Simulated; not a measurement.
**BaSrMgWO6 (F-43m): the listed cell**

Aim: the state of BaSrMgWO6 (F-43m) with the cell held as listed.

Program: an electronic-structure code. Level of theory: DFT PBE, scalar-relativistic, plane waves, PAW. These are calculated values, not measurements.

1 further run of the same task is left out (set aside as unsound or not needed).

## 1. Starting point

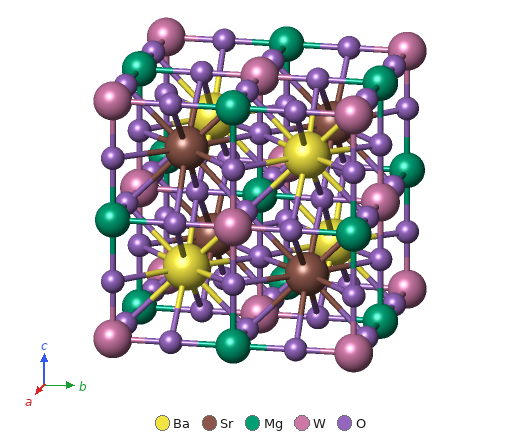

Start, viewed slightly off an axis; barium yellow, strontium brown, magnesium teal, tungsten pink, oxygen purple. Atoms on the faces are drawn again on the opposite ones. The cell drawn here is the conventional one.

Structure file:

```
CELL_PARAMETERS angstrom
0.00000 4.06801 4.06801
4.06801 0.00000 4.06801
4.06801 4.06801 0.00000
ATOMIC_POSITIONS crystal
Ba 0.25000 0.25000 0.25000
Sr 0.75000 0.75000 0.75000
Mg 0.50000 0.50000 0.50000
W 0.00000 0.00000 0.00000
O 0.24085 0.75915 0.24085
O 0.24085 0.24085 0.75915
O 0.75915 0.24085 0.24085
O 0.75915 0.24085 0.75915
O 0.75915 0.75915 0.24085
O 0.24085 0.75915 0.75915
```

## 2. The listed cell

The input, input.yaml:

```yaml
crystal:
  lattice:
    - [0.0, 4.068012, 4.068012]
    - [4.068012, 0.0, 4.068012]
    - [4.068012, 4.068012, 0.0]
  atoms:
    - { symbol: Ba, position: [0.25, 0.25, 0.25] }
    - { symbol: Sr, position: [0.75, 0.75, 0.75] }
    - { symbol: Mg, position: [0.5, 0.5, 0.5] }
    - { symbol: W, position: [0.0, 0.0, 0.0] }
    - { symbol: O, position: [0.240848, 0.759152, 0.240848] }
    - { symbol: O, position: [0.240848, 0.240848, 0.759152] }
    - { symbol: O, position: [0.759152, 0.240848, 0.240848] }
    - { symbol: O, position: [0.759152, 0.240848, 0.759152] }
    - { symbol: O, position: [0.759152, 0.759152, 0.240848] }
    - { symbol: O, position: [0.240848, 0.759152, 0.759152] }
basis:
  ecutwfc: 420
  ecutrho_ratio: 4
kpoints:
  mp_grid: { grid: [6, 6, 6] }
hamiltonian:
  xc: pbe
scf:
  occupations: { method: gaussian, width: 0.05 }
output:
  forces: true
  stress: true
  eigenvalues: true
relax:
  f_tol: 0.01
  max_steps: 40
```

Started as:

```console
$ dft run input.yaml --threads 8 --pin off --max-ram 22528MiB --backend cpu --events-out ev --progress --plain --runs-dir out
```

Log:

```text
Warning: output.stress: scf.convergence.dr2_threshold = 1e-7 eV (the SCF's general default) is looser than the 1e-9 eV advised for a printed stress (1e-10 eV for each atom of the cell: 10). What an SCF threshold leaves in a stress goes as its square root, and in the free energy as the threshold itself, and one threshold admits the most on a small cell: of the crystals measured, under no hybrid functional and no lock of the moments, on runs that ended without the residual-converged pass, on stresses that held no estimate of that error, the worst erred by over 100 MPa in a component at 1e-7 eV an atom and by under 5 at 1e-10. Every solve of this run answers to scf.convergence.dr2_threshold, and the tensor of one is reported: a single SCF on the reported geometry and on this run's grids (its basis.xc_grid and basis.ecutrho_ratio typed), with scf.convergence.dr2_threshold at 1e-9 eV or tighter, prints it and tightens no other solve. Else set scf.convergence.dr2_threshold to 1e-9 eV or tighter. The threshold is an SCF's pass mark: one that does not reach it within its budget of iterations ends unconverged, or closes short of it on a stop that the run arms, and scf.convergence.dr2_threshold's page says what that costs each kind of run
Warning: RAYON_NUM_THREADS=8 ignored (pool sized by the plan → 8); use --threads N
Engine: dft, x86_64-unknown-linux-gnu
Pseudopotentials: kind: paw
Pseudopotential: Ba, paw, valence charge 10, recommended cutoff 420 eV (normal), Ba.paw
Pseudopotential: Sr, paw, valence charge 10, recommended cutoff 420 eV (normal), Sr.paw
Pseudopotential: Mg, paw, valence charge 10, recommended cutoff 420 eV (normal), Mg.paw
Pseudopotential: W, paw, valence charge 14, recommended cutoff 420 eV (normal), W.paw
Pseudopotential: O, paw, valence charge 6, recommended cutoff 420 eV (normal), O.paw
Functional definition: PBE
  parameter kappa = 0.804
  parameter beta = 0.06672455060314922
  exchange = pbe_x(kappa = kappa, mu = beta*pi^2/3)
  correlation = pbe_c(beta = beta)
Crystal: 10 atoms, lattice volume = 134.641 Å³
Basis set: ecut = 420 eV, 2685 PW (Γ), exchange–correlation on 80×80×80 points (8 copies of the dense FFT grid, shifted against one another)
Bands: 50, of which v1, the nominal top of the filled ones, is band 40 counted from 1 (39 counted from 0)
Symmetry: 24 space group operations
Space group: F-43m (ITA 216), of the structure as read, at distance tolerance 5.1e-5 Å
k-points: 16 of 216 (time reversal used)
Non-local potential: Ba, projectors of the file, l = 0: 3, l = 1: 2, l = 2: 2, l = 3: 2
Non-local potential: Sr, projectors of the file, l = 0: 3, l = 1: 2, l = 2: 2
Non-local potential: Mg, projectors of the file, l = 0: 3, l = 1: 2, l = 2: 1
Non-local potential: W, projectors of the file, l = 0: 3, l = 1: 2, l = 2: 2, l = 3: 1
Non-local potential: O, projectors of the file, l = 0: 2, l = 1: 2, l = 2: 1
PAW form: soft (Blöchl's): semilocal exchange-correlation on the pseudo side does not see the compensation charge
PAW one-centre angular grid: Ba, 194 points (default); XC on 64 Gauss nodes
PAW one-centre angular grid: Sr, 110 points (default); XC on 64 Gauss nodes
PAW one-centre angular grid: Mg, 110 points (default); XC on 64 Gauss nodes
PAW one-centre angular grid: W, 590 points (default); XC on 64 Gauss nodes
PAW one-centre angular grid: O, 110 points (default); XC on 64 Gauss nodes
Initial density: superposition of atomic densities (neutral atoms: chi_scale 0, normalization atom), corrected by the library's trained network
Initial wavefunctions: pseudopotential atomic-orbital guess
Functional: x = pbe(κ = 0.804, μ = 0.2195149727645171), c = pbe(β = 0.06672455060314922)
SCF iter   1: F=—  HF=-25219.515780 eV  |F-HF|=—  |Δ(HF+E_count)|=         —  Δρ=1.22e-3  dr2=6.68e-4  ethr=1.77e-3  ⟨swp⟩=10.1  Hψ=4114  notcnv=0  defer=5
preconditioner: auto → Resta (q_TF=auto, 2.502 Å⁻¹)  ε∞=4.3  [insulator: Δε(μ)=2.748 eV  Ē_g=13.769 eV  σ=0.050 eV  W_gap=1.00  n_scr=26 (ndim 8)  ℏωp=25.2 eV  f_vac=0.001  D(μ)=0.00/eV (n_scr^D=0)  ε∞_Penn≈4.3]
SCF iter   2: F=—  HF=-25219.519381 eV  |F-HF|=—  |Δ(HF+E_count)|=   3.60e-3  Δρ=7.19e-4  dr2=7.02e-4  ethr=8.35e-7  ⟨swp⟩=3.0  Hψ=2185  notcnv=0  defer=16
SCF iter   3: F=—  HF=-25219.519504 eV  |F-HF|=—  |Δ(HF+E_count)|=   1.24e-4  Δρ=2.59e-4  dr2=9.25e-5  ethr=8.35e-7  ⟨swp⟩=2.0  Hψ=1045  notcnv=0  defer=16
SCF iter   4: F=—  HF=-25219.519545 eV  |F-HF|=—  |Δ(HF+E_count)|=   4.13e-5  Δρ=1.11e-4  dr2=3.25e-5  ethr=1.16e-7  ⟨swp⟩=2.3  Hψ=1256  notcnv=0  defer=16
SCF iter   5: F=—  HF=-25219.519542 eV  |F-HF|=—  |Δ(HF+E_count)|=   3.85e-6  Δρ=4.17e-5  dr2=4.34e-6  ethr=4.06e-8  ⟨swp⟩=2.2  Hψ=1122  notcnv=0  defer=16
SCF iter   6: F=-25219.519540 eV  HF=-25219.519540 eV  |F-HF|=6.68e-7  |Δ(HF+E_count)|=   1.27e-6  Δρ=1.92e-5  dr2=7.82e-7  ethr=3.12e-9  ⟨swp⟩=11.7  Hψ=3912  notcnv=0
SCF 1 converged in 6 iterations: F = -25219.519540 eV  dr2 = 7.82e-7
relax step   1: F+E_penalty+E_count = -25219.51953961 eV  Δ(F+E_penalty+E_count) = +0.000e0 eV  max|allowed force component| = 5.783e-1 eV/Å  Δτ_max = 0.0000 Å  (6 SCF iters, dr2 threshold 2.50e-6 eV, accepted)
Initial density: handed on by an earlier stage of this run
Initial wavefunctions: those handed on with the density
iter 1 solved again at ethr=4.65e-6 eV; its pass at ethr=3.10e-3 eV (dr2=3.72e-3 eV) is discarded
SCF iter   1: F=—  HF=-25219.548746 eV  |F-HF|=—  |Δ(HF+E_count)|=         —  Δρ=1.73e-3  dr2=3.64e-3  ethr=4.65e-6  ⟨swp⟩=2.1  Hψ=2421  notcnv=0  defer=37
preconditioner: auto → Resta (q_TF=auto, 2.502 Å⁻¹)  ε∞=4.3  [insulator: Δε(μ)=2.861 eV  Ē_g=13.835 eV  σ=0.050 eV  W_gap=1.00  n_scr=26 (ndim 8)  ℏωp=25.2 eV  f_vac=0.001  D(μ)=0.00/eV (n_scr^D=0)  ε∞_Penn≈4.3]
SCF iter   2: F=—  HF=-25219.547943 eV  |F-HF|=—  |Δ(HF+E_count)|=   8.04e-4  Δρ=5.91e-4  dr2=5.00e-4  ethr=4.55e-6  ⟨swp⟩=2.0  Hψ=1051  notcnv=0  defer=37
SCF iter   3: F=—  HF=-25219.547879 eV  |F-HF|=—  |Δ(HF+E_count)|=   6.39e-5  Δρ=1.92e-4  dr2=3.94e-5  ethr=6.25e-7  ⟨swp⟩=2.0  Hψ=1020  notcnv=0  defer=37
iter 4 did not close the SCF: its close was put off for the readings that it lacked (scf_convergence_deferred on its scf_iter line)
SCF iter   4: F=-25219.547876 eV  HF=-25219.547877 eV  |F-HF|=1.76e-7  |Δ(HF+E_count)|=   2.50e-6  Δρ=2.06e-5  dr2=6.58e-7  ethr=4.92e-8  ⟨swp⟩=2.0  Hψ=1004  notcnv=0  defer=37
iter 5 did not close the SCF: its close was put off for the readings that it lacked (scf_convergence_deferred on its scf_iter line)
SCF iter   5: F=-25219.547876 eV  HF=-25219.547876 eV  |F-HF|=1.01e-8  |Δ(HF+E_count)|=   3.10e-8  Δρ=4.16e-6  dr2=2.82e-8  ethr=8.23e-10  ⟨swp⟩=2.1  Hψ=1395  notcnv=0  defer=37
SCF iter   6: F=-25219.547876 eV  HF=-25219.547876 eV  |F-HF|=6.40e-10  |Δ(HF+E_count)|=   3.87e-9  Δρ=9.60e-7  dr2=9.55e-10  ethr=3.53e-11  ⟨swp⟩=9.6  Hψ=2973  notcnv=0
SCF 2 converged in 6 iterations: F = -25219.547876 eV  dr2 = 9.55e-10
relax step   2: F+E_penalty+E_count = -25219.54787648 eV  Δ(F+E_penalty+E_count) = -2.834e-2 eV  max|allowed force component| = 4.053e-2 eV/Å  Δτ_max = 0.0151 Å  (6 SCF iters, dr2 threshold 2.09e-5 eV, accepted)
SCF iter   1: F=—  HF=-25219.547994 eV  |F-HF|=—  |Δ(HF+E_count)|=         —  Δρ=1.29e-4  dr2=2.16e-5  ethr=2.54e-7  ⟨swp⟩=2.2  Hψ=1526  notcnv=0
preconditioner: auto → Resta (q_TF=auto, 2.502 Å⁻¹)  ε∞=4.3  [insulator: Δε(μ)=2.870 eV  Ē_g=13.832 eV  σ=0.050 eV  W_gap=1.00  n_scr=26 (ndim 8)  ℏωp=25.2 eV  f_vac=0.001  D(μ)=0.00/eV (n_scr^D=0)  ε∞_Penn≈4.3]
SCF iter   2: F=—  HF=-25219.548012 eV  |F-HF|=—  |Δ(HF+E_count)|=   1.80e-5  Δρ=4.44e-5  dr2=2.92e-6  ethr=2.70e-8  ⟨swp⟩=2.0  Hψ=1213  notcnv=0
SCF iter   3: F=—  HF=-25219.548012 eV  |F-HF|=—  |Δ(HF+E_count)|=   4.10e-7  Δρ=1.42e-5  dr2=2.30e-7  ethr=3.65e-9  ⟨swp⟩=2.0  Hψ=1021  notcnv=0
iter 4 did not close the SCF: its close was put off for the readings that it lacked (scf_convergence_deferred on its scf_iter line)
SCF iter   4: F=-25219.548012 eV  HF=-25219.548012 eV  |F-HF|=9.60e-10  |Δ(HF+E_count)|=   1.93e-8  Δρ=1.66e-6  dr2=3.68e-9  ethr=2.87e-10  ⟨swp⟩=2.0  Hψ=1016  notcnv=0
iter 5 did not close the SCF: its close was put off for the readings that it lacked (scf_convergence_deferred on its scf_iter line)
SCF iter   5: F=-25219.548012 eV  HF=-25219.548012 eV  |F-HF|=2.84e-10  |Δ(HF+E_count)|=  2.69e-10  Δρ=4.58e-7  dr2=3.26e-10  ethr=4.60e-12  ⟨swp⟩=2.1  Hψ=1367  notcnv=0
SCF iter   6: F=-25219.548012 eV  HF=-25219.548012 eV  |F-HF|=7.28e-12  |Δ(HF+E_count)|=  1.53e-10  Δρ=1.32e-7  dr2=2.68e-11  ethr=1.00e-12  ⟨swp⟩=6.8  Hψ=2739  notcnv=0
SCF 3 converged in 6 iterations: F = -25219.548012 eV  dr2 = 2.68e-11
relax step   3: F+E_penalty+E_count = -25219.54801150 eV  Δ(F+E_penalty+E_count) = -1.350e-4 eV  max|allowed force component| = 7.872e-4 eV/Å  Δτ_max = 0.0011 Å  (6 SCF iters, dr2 threshold 1.03e-7 eV, accepted)
iter 1 solved again at ethr=2.05e-12 eV; its pass at ethr=3.10e-3 eV (dr2=1.64e-9 eV) is discarded
SCF iter   1: F=—  HF=-25219.547989 eV  |F-HF|=—  |Δ(HF+E_count)|=         —  Δρ=2.12e-6  dr2=1.89e-9  ethr=2.05e-12  ⟨swp⟩=2.0  Hψ=2583  notcnv=0
iter 2 did not close the SCF: its close was put off for the readings that it lacked (scf_convergence_deferred on its scf_iter line)
SCF iter   2: F=-25219.548012 eV  HF=-25219.548012 eV  |F-HF|=1.16e-10  |Δ(HF+E_count)|=   2.27e-5  Δρ=1.13e-6  dr2=4.97e-10  ethr=2.05e-12  ⟨swp⟩=3.0  Hψ=1994  notcnv=0
iter 3 did not close the SCF: its close was put off for the readings that it lacked (scf_convergence_deferred on its scf_iter line)
SCF iter   3: F=-25219.548012 eV  HF=-25219.548012 eV  |F-HF|=5.82e-11  |Δ(HF+E_count)|=  1.46e-11  Δρ=7.24e-7  dr2=1.91e-10  ethr=1.00e-12  ⟨swp⟩=2.0  Hψ=827  notcnv=0
iter 4 did not close the SCF: its close was put off for the readings that it lacked (scf_convergence_deferred on its scf_iter line)
SCF iter   4: F=-25219.548012 eV  HF=-25219.548012 eV  |F-HF|=2.91e-11  |Δ(HF+E_count)|=  1.31e-10  Δρ=2.62e-7  dr2=2.35e-11  ethr=1.00e-12  ⟨swp⟩=2.0  Hψ=827  notcnv=0
iter 5 did not close the SCF: its close was put off for the readings that it lacked (scf_convergence_deferred on its scf_iter line)
SCF iter   5: F=-25219.548012 eV  HF=-25219.548012 eV  |F-HF|=1.09e-11  |Δ(HF+E_count)|=  3.27e-11  Δρ=8.49e-8  dr2=2.51e-12  ethr=1.00e-12  ⟨swp⟩=1.0  Hψ=763  notcnv=0
SCF iter   6: F=-25219.548012 eV  HF=-25219.548012 eV  |F-HF|=1.09e-11  |Δ(HF+E_count)|=  3.64e-12  Δρ=4.41e-8  dr2=7.20e-13  ethr=1.00e-12  ⟨swp⟩=1.4  Hψ=1644  notcnv=0
SCF 4 converged in 6 iterations: F = -25219.548012 eV  dr2 = 7.20e-13
relax step   4: F+E_penalty+E_count = -25219.54801150 eV  Δ(F+E_penalty+E_count) = -3.638e-12 eV  max|allowed force component| = 7.890e-4 eV/Å  Δτ_max = 0.0000 Å  (6 SCF iters, accepted)
SCF converged after 6 iterations
Free energy (F): -25219.548012 eV
Harris-Foulkes:  -25219.548012 eV  (|F-HF|=1.09e-11)
Internal energy: -25219.548012 eV  (E = F + TS)
E sigma→0 (E₀):  -25219.548012 eV
Fermi energy:    10.548764 eV
--- Per-component energies (eV) ---
  E_band       = -579.434041
  E_kinetic    = 1991.111487
  E_local      = -5423.406979  (includes V_loc(G=0)·N_el)
  E_nonlocal   = 637.497172
  E_hartree    = 1899.959692
  E_xc         = -1084.251037
  E_vxc        = -1144.134601  (∫ρ·V_xc dr)
  E_paw        = -17721.384693  (= ΣΔE_a)
  E_vpaw       = -440.434978  (= ΣTr[D̂ρ^β])
  E_aug_tail   = 0.014489  (compensation charges beyond the density's cutoff)
  E_ewald      = -5519.088142
  E_smearing   = -0.000000  (= −TS)
  E_closure    = 0.000000  (closes the sum)
  Σ components = -25219.548012   (vs F -25219.548012, Δ=0.00e0)
--- Forces (eV/Å), atoms counted from 1 ---
  atom   1  Ba    -0.00000000     0.00000000    -0.00000000
  atom   2  Sr     0.00000000    -0.00000000     0.00000000
  atom   3  Mg     0.00000000    -0.00000000     0.00000000
  atom   4  W      0.00000000    -0.00000000    -0.00000000
  atom   5  O      0.00000000     0.00078901    -0.00000000
  atom   6  O      0.00000000    -0.00000000     0.00078901
  atom   7  O      0.00078901    -0.00000000    -0.00000000
  atom   8  O     -0.00000000    -0.00078901     0.00000000
  atom   9  O     -0.00000000     0.00000000    -0.00078901
  atom  10  O     -0.00078901     0.00000000     0.00000000
  max |Σ_I F_I| component: 7.19e-18 eV/Å
--- Stress (GPa, compression-positive) ---
       -2.291196       0.000000      -0.000000
        0.000000      -2.291196       0.000000
       -0.000000       0.000000      -2.291196
  P = ⅓ Tr σ = -2.2912 GPa (-22.912 kbar)
--- Band table (eV; the first three rows and the last of 16) ---
  k-point 0: bands = ["-65.2753", "-63.7115", "-30.4707", "-30.4707", "-30.4707", "-29.4949", "-29.4949", "-29.4949", "-24.0862", "-15.6569", "-8.1303", "-7.3221", "-7.3221", "-6.8484", "-6.8484", "-6.8484", "-6.1412", "-6.1412", "-6.1412", "-1.2481", "-1.2481", "-1.2481", "3.9833", "5.2196", "5.2196", "5.5072", "5.5072", "5.5072", "6.5888", "6.5888", "6.5888", "8.0372", "8.0372", "8.0372", "8.6995", "8.6995", "8.6995", "9.1139", "9.1139", "9.1139", "12.1931", "12.1931", "12.1931", "14.2632", "14.2632", "14.7130", "15.5893", "15.5893", "15.5893", "17.1902"]
  k-point 1: bands = ["-65.2753", "-63.7115", "-30.4707", "-30.4707", "-30.4707", "-29.4950", "-29.4949", "-29.4949", "-24.0859", "-15.6530", "-8.1339", "-7.3638", "-7.3638", "-7.0065", "-6.8437", "-6.8437", "-6.0968", "-6.0968", "-6.0149", "-1.2067", "-1.2067", "-1.0972", "4.1625", "5.0646", "5.0646", "5.3806", "5.5320", "5.5320", "6.3651", "6.7603", "6.7603", "7.8429", "7.8429", "8.0942", "8.2997", "8.6377", "8.6377", "8.9774", "8.9774", "9.0434", "12.2625", "12.3174", "12.3174", "14.5880", "14.5880", "15.1266", "15.8219", "15.8219", "15.8383", "17.2746"]
  k-point 2: bands = ["-65.2753", "-63.7115", "-30.4707", "-30.4707", "-30.4707", "-29.4952", "-29.4950", "-29.4950", "-24.0853", "-15.6451", "-8.1284", "-7.4374", "-7.4374", "-7.2651", "-6.8382", "-6.8382", "-6.0136", "-6.0136", "-5.8273", "-1.1215", "-1.1215", "-0.7791", "4.5309", "4.8537", "4.8537", "5.2263", "5.5047", "5.5047", "5.9286", "7.0927", "7.0927", "7.4565", "7.5202", "7.5202", "8.2436", "8.5107", "8.5107", "8.7012", "8.7012", "8.8677", "12.3862", "12.4966", "12.4966", "15.3907", "15.3907", "15.8586", "16.2692", "16.2692", "16.3699", "17.3497"]
  k-point 15: bands = ["-65.2753", "-63.7115", "-30.4707", "-30.4707", "-30.4707", "-29.4952", "-29.4950", "-29.4950", "-24.0847", "-15.6354", "-8.1881", "-7.7495", "-7.3708", "-7.1067", "-7.0096", "-6.9053", "-5.8648", "-5.8244", "-5.8075", "-0.8945", "-0.8314", "-0.6989", "3.9914", "4.8077", "4.9162", "5.2377", "5.5072", "5.5269", "6.4995", "6.7267", "6.8521", "7.2922", "7.5378", "7.7539", "7.8158", "7.9906", "8.0512", "8.1569", "8.4169", "8.8877", "12.2558", "12.7927", "13.0790", "15.7329", "16.2145", "16.5147", "16.7706", "16.7833", "17.2297", "17.4848"]
--- Relaxed structure (4 steps of the walk, 4 accepted, 0 SCFs on fresh bases) ---
  F+E_penalty+E_count = -25219.54801150 eV   max|allowed force component| = 7.890e-4 eV/Å
  atoms:
    - { symbol: Ba, position: [0.25, 0.25, 0.25] }
    - { symbol: Sr, position: [0.7500000000000001, 0.7500000000000001, 0.7500000000000001] }
    - { symbol: Mg, position: [0.5, 0.5, 0.5] }
    - { symbol: W, position: [4.797340594063856e-20, 5.330378437849303e-21, -4.797340594063856e-20] }
    - { symbol: O, position: [0.23884731783194546, 0.7611526821680545, 0.23884731783194546] }
    - { symbol: O, position: [0.23884731783194546, 0.23884731783194546, 0.7611526821680545] }
    - { symbol: O, position: [0.7611526821680545, 0.23884731783194546, 0.23884731783194546] }
    - { symbol: O, position: [0.7611526821680545, 0.23884731783194546, 0.7611526821680545] }
    - { symbol: O, position: [0.7611526821680545, 0.7611526821680545, 0.23884731783194546] }
    - { symbol: O, position: [0.23884731783194546, 0.7611526821680545, 0.7611526821680545] }
```

Wall time 16 s (8 threads of Intel Xeon at 2.10GHz (Emerald Rapids), shared host); peak memory 0.7 GiB.

The steps of the relaxation:

| step | energy from step 1 (meV/atom) | largest force component (eV/Å) |
| --- | --- | --- |
| 1 | 0.0 | 0.578 |
| 2 | -2.8 | 0.041 |
| 3 | -2.8 | 0.001 |
| 4 | -2.8 | 0.001 |

Step 1 is the start.

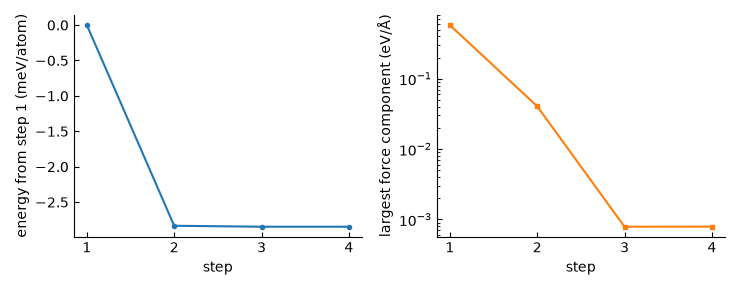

Energy and largest force along the relaxation.

Result: volume 13.464 Å³/atom, pressure -2.29 GPa, gap on the mesh 2.87 eV.

## 3. Results

| quantity | value |
| --- | --- |
| volume | 13.464 Å³/atom |
| pressure | -2.29 GPa |
| conventional cell | a = 8.136 Å, b = 8.136 Å, c = 8.136 Å, α = 90.00°, β = 90.00°, γ = 90.00° |
| gap on the mesh | 2.87 eV |

Held at the listed cell, this level shows -2.3 GPa, so it wants a smaller volume. Spin–orbit coupling is left out, though the cell holds W; in elements this heavy it can shift levels and gaps by tenths of an eV.

These are semilocal Kohn-Sham gaps, which aren't the measured quantity. Such gaps usually fall short of the measured ones.
